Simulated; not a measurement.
**Run report: Si4H12O4, single-point calculation**

- system: Si4H12O4
- method: RKS PBE0-D4/def2-TZVPP

The geometry is the product side of a reaction. The reaction was set up to form Si1–O10 and O2–H9 and to break Si1–O2 and H9–O10 (atoms counted from 1 in the order of the input); sticks are drawn by distance alone. The geometry comes from this level: PBE0-D4/def2-TZVP.

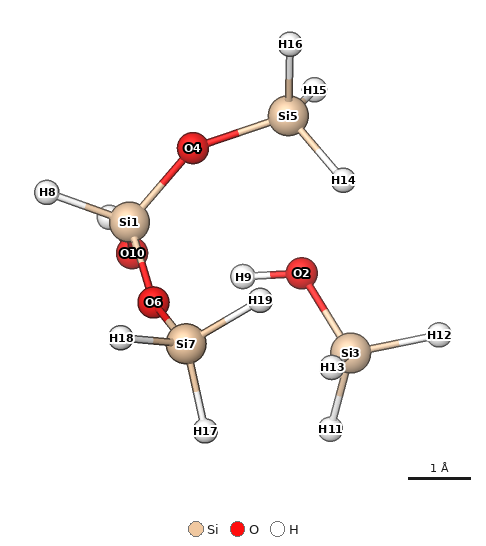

Fig. 1: The structure as given in the input (ball-and-stick view, seen at a tilt; atoms are numbered from 1 in the order of the input). Bond lengths as drawn: H–O 0.96 to 0.97 Å, H–Si 1.47 to 1.49 Å and O–Si 1.61 to 1.65 Å.

## Input
```yaml
crystal:
  periodic: [false, false, false]
  atoms:
    - {symbol: Si, position_ang: [-1.608175, 0.458101, 0.885541]}
    - {symbol: O, position_ang: [0.186918, 0.549755, -2.017720]}
    - {symbol: Si, position_ang: [1.064930, -0.805362, -2.311267]}
    - {symbol: O, position_ang: [-0.472055, 1.580521, 1.116509]}
    - {symbol: Si, position_ang: [1.001077, 2.193806, 0.711313]}
    - {symbol: O, position_ang: [-1.000155, -1.032660, 0.958885]}
    - {symbol: Si, position_ang: [0.004670, -2.114949, 1.670379]}
    - {symbol: H, position_ang: [-2.663832, 0.668360, 1.891911]}
    - {symbol: H, position_ang: [-0.736603, 0.456294, -1.739683]}
    - {symbol: O, position_ang: [-2.244611, 0.552264, -0.634161]}
    - {symbol: H, position_ang: [0.369878, -1.723572, -3.255069]}
    - {symbol: H, position_ang: [2.348882, -0.356480, -2.900838]}
    - {symbol: H, position_ang: [1.351926, -1.568606, -1.063931]}
    - {symbol: H, position_ang: [1.958525, 1.101855, 0.411068]}
    - {symbol: H, position_ang: [0.870024, 3.111552, -0.443522]}
    - {symbol: H, position_ang: [1.484773, 2.953053, 1.892265]}
    - {symbol: H, position_ang: [0.079526, -3.317617, 0.809356]}
    - {symbol: H, position_ang: [-0.541534, -2.485715, 3.001461]}
    - {symbol: H, position_ang: [1.355031, -1.523856, 1.843411]}
    - {symbol: H, position_ang: [-2.809295, 1.303355, -0.826006]}
basis:
  gaussian: {orbitals: def2-TZVPP}
hamiltonian: {xc: pbe0, dispersion: d4}
output: {orbitals: {seedname: orbitals}}
```

Run on 4 CPU threads and a GPU, shared host.

Launched with:
```bash
dft run in.yaml --threads 4 --pin off --events-out ev --progress --plain --max-ram 63488MiB --backend cuda --devices 0, --max-vram 37GiB
```

## What the program printed
```
Functional definition: PBE0
  name "PBE0"
  cite "Adamo & Barone, J. Chem. Phys. 110, 6158 (1999) doi:10.1063/1.478522"
  cite "Perdew, Burke & Ernzerhof, Phys. Rev. Lett. 77, 3865 (1996) doi:10.1103/PhysRevLett.77.3865"
  parent pbe
  parameter a = 0.25
  parameter kappa = 0.804
  parameter beta = 0.06672455060314922
  exchange = (1 - a)*pbe_x(kappa = kappa, mu = beta*pi^2/3) + a*exact_x
  correlation = pbe_c(beta = beta)
2476 factors; their error is unknown
mean field evaluation 1: about -39869.6467 eV, gradient 9.7e1 eV
mean field evaluation 2: about -39845.3003 eV, gradient 1.5e2 eV
mean field evaluation 4: about -39883.7779 eV, gradient 6.4e0 eV
mean field evaluation 8: about -39883.8349 eV, gradient 4.7e-2 eV
mean field evaluation 16: about -39883.9201 eV, gradient 1.6e-4 eV
mean field -39883.92006295 eV, -1465.7070280216 hartree, gradient 2.6e-5 eV, S^2 0.000000; 0 other end points of the search recorded, 0 dependent functions left out
reference -39883.92011121 eV, -1465.7070297951 hartree; 50, 50 occupied and 410, 410 virtual orbitals, 2476 factors
Total energy: -39884.44554891 eV, -1465.7263392741 hartree
```

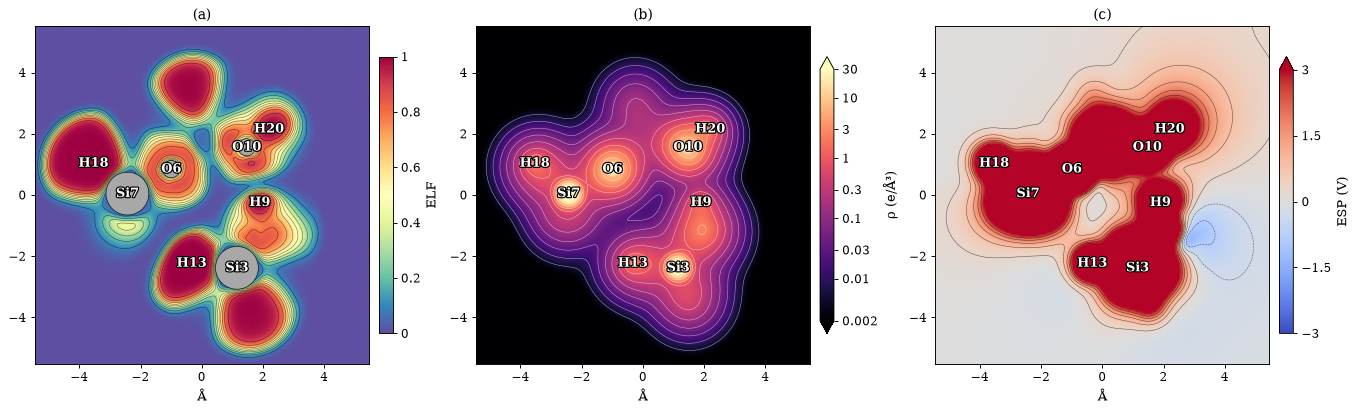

Fig. 2: (a) ELF; (b) total electron density; (c) molecular electrostatic potential on the plane of atoms O6, Si7 and H18. Grey discs, where drawn, cover atomic cores. The section cuts through Si, O and H sites. O10···H9 (1.87 Å): ρ at the midpoint is about 0.41 e/Å³, with its minimum of 0.21 e/Å³ about 1.2 Å from O; the ELF is only about 0.10 between them; a closed-shell contact with the geometry of a hydrogen bond. Si–H (1.49 Å): ρ is about 0.81 e/Å³ halfway; the ELF climbs to about 1 towards the hydrogen.

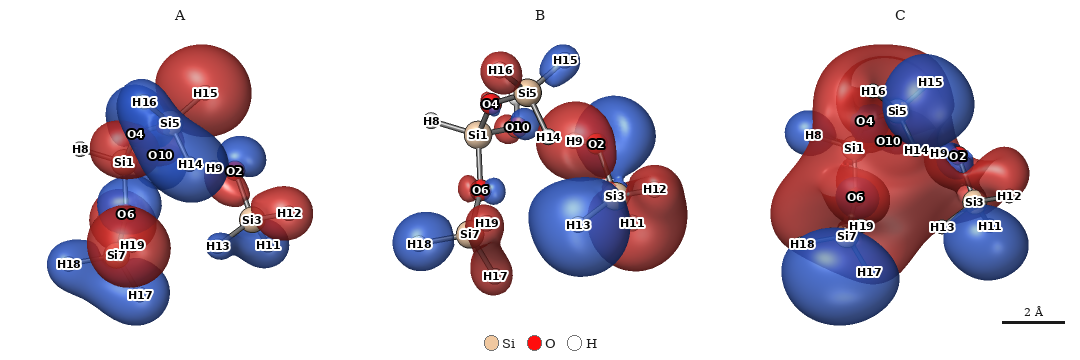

Fig. 3: Three frontier orbitals at ±0.04 Å⁻³ᐟ² (blue and red are the two phases). A is the HOMO−1 (−8.89 eV). By Hirshfeld shares it lies mainly on O4 (20 %), Si5 (15 %), H15 (15 %) and O6 (10 %). B is the HOMO (−8.48 eV). Its weight (Hirshfeld) is mainly on O2 (40 %), Si3 (20 %), H13 (15 %) and H11 (10 %); π-antibonding (π*) across O2–Si3. C is the LUMO (−0.15 eV). By Hirshfeld shares it lies mainly on Si7 (25 %), Si5 (15 %) and Si3 (10 %). The HOMO–LUMO gap is 8.33 eV between the orbital energies.

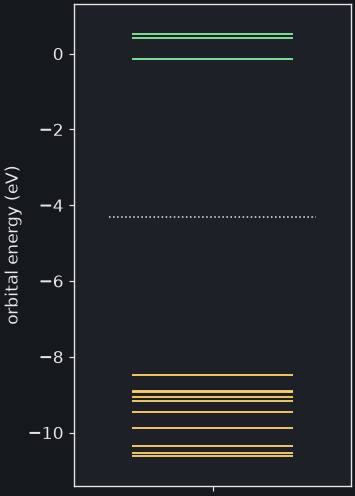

Fig. 4: Orbital energies near the frontier; the dotted line parts filled from empty levels, and levels within 0.02 eV of each other stand side by side. Highest filled −8.48 eV, lowest empty −0.15 eV, 8.33 eV apart.

## Summary

- outcome: converged
- total energy: −39884.4455 eV
- mean-field energy: −39883.9201 eV
- dispersion energy: −0.5254 eV
- SCF solution under orbital rotations: stable
- HOMO: −8.48 eV
- LUMO: −0.15 eV
- wall time: 3.3 s (CPU time 4.9 s)
- peak memory: 1.3 GiB

Hardware used: one NVIDIA H100 GPU, with 4 threads of AMD EPYC 7R13. The machine and GPU were shared with other jobs. The program was a development build.
